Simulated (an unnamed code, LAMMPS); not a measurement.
**What do other settings change for liquid K(F,Br) at 930 K (94 atoms)?**

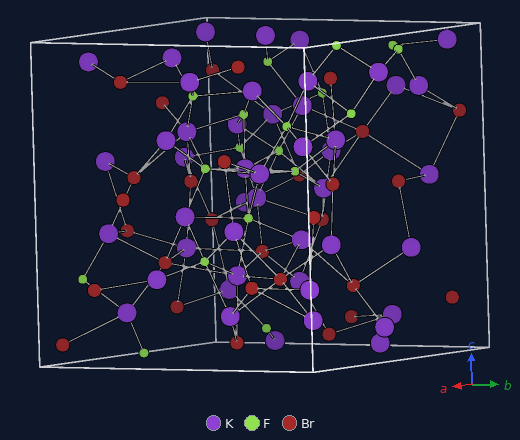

The cell (potassium purple, fluorine green, bromine red). Bonds to atoms that aren't drawn are left out. Some periodic images of atoms are drawn too.

Density of this cell: 2.12 g/cm³. The cell holds 94 atoms: 47 K, 18 F and 29 Br. Cell: a = 15.225 Å, b = 15.225 Å, c = 15.225 Å, α = 90.0°, β = 90.0°, γ = 90.0°. 94 atoms (47 K, 18 F, 29 Br) placed at random at 2.12 g/cm³, melted at 1800 K for 10 ps at fixed volume with the Lennard-Jones and Coulomb ion parameters for SPC/E (Joung and Cheatham, J. Phys. Chem. B 112, 9020 (2008)), full charges. Snapshot at the end of a hold of 20 ps at 930 K and fixed volume.

Geometry: as built.

Reference run: Kohn-Sham DFT, PBE, PAW (set soft_2), plane waves (unnamed code), cutoff 420 eV, Γ point, gaussian smearing of 0.025 eV.

| Quantity | Value |
| --- | --- |
| r.m.s. force component | 0.2905 eV/Å |
| pressure | -0.361 GPa |
| gap (highest filled to lowest empty level) | 3.214 eV |
| SCF cycles | 9 |
| time | 88 s on 8 threads of Intel Xeon 6975P-C (Granite Rapids), shared host |

**Question.** The same geometry is run again with each of these changes. How far do the results move, and how long does each run take?
- cutoff 200 eV
- cutoff 250 eV
- spin polarised
- functional r2SCAN (500 eV)

Differences are against the plane-wave reference (Kohn-Sham DFT, PBE, PAW (set soft_2), plane waves), whose r.m.s. force component is 0.290 eV/Å. Energies are set beside the reference only for runs with its functional, potentials and electron count. The program adds a Pulay correction for the finite basis to its stress, so pressure follows the cutoff otherwise than in a code without one. Times are for 8 threads of Intel Xeon 6975P-C (Granite Rapids), shared host. The reference's time includes Bader charges and grids, which some other runs skip.

```
                       run  Δ force, r.m.s. (meV/Å)  share of r.m.s. force (%)  Δ energy (meV/atom)  Δ pressure (GPa)  Δ gap (eV)  cycles   time  host memory (GiB)
                 reference                        -                          -                    -                 -           -       9   88 s                4.6
             cutoff 200 eV                     57.5                       19.8                 2733            0.0306      0.0444      11  9.7 s                1.8
             cutoff 250 eV                     22.1                       7.59                  678           -0.0061      0.0078      10   11 s                2.3
          spin polarised §                    0.005                     0.0016                    0                 0     -1.0e-4      16   35 s                5.4
functional r2SCAN (500 eV)                     30.4                       10.5                    -            -0.564       0.585      10   58 s                 10
```

§ No starting moments were typed, so this run doesn't test for magnetism.

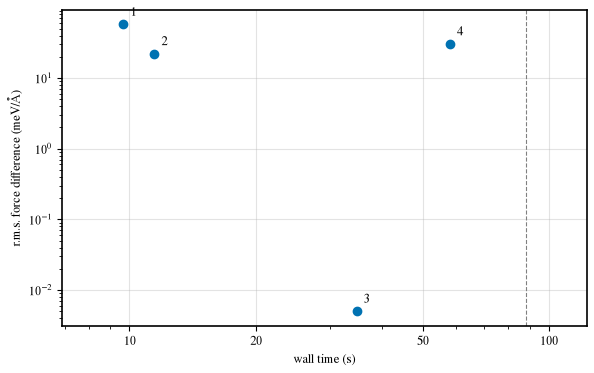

Force difference from the reference against wall time; the dashed line marks the reference's time. Points: 1 cutoff 200 eV; 2 cutoff 250 eV; 3 spin polarised; 4 functional r2SCAN (500 eV).

The change to functional r2SCAN (500 eV) moves the forces by 30 meV/Å r.m.s. (10 %). Left aside, for changing more than the model or being in doubt: spin polarised (0.005 meV/Å). Among numerical settings the force difference runs from 22 meV/Å (cutoff 250 eV) to 58 meV/Å (cutoff 200 eV). 

[Logs are printed without paths, hosts, clocks, repeated set-up lines and the standing remarks that a program may print on its own settings, such as how far it seeks lower states.]

[Hosts, paths, dates, database ids (printed as entryN), source tags and the programs' standing remarks are cut or masked in the printed files.]
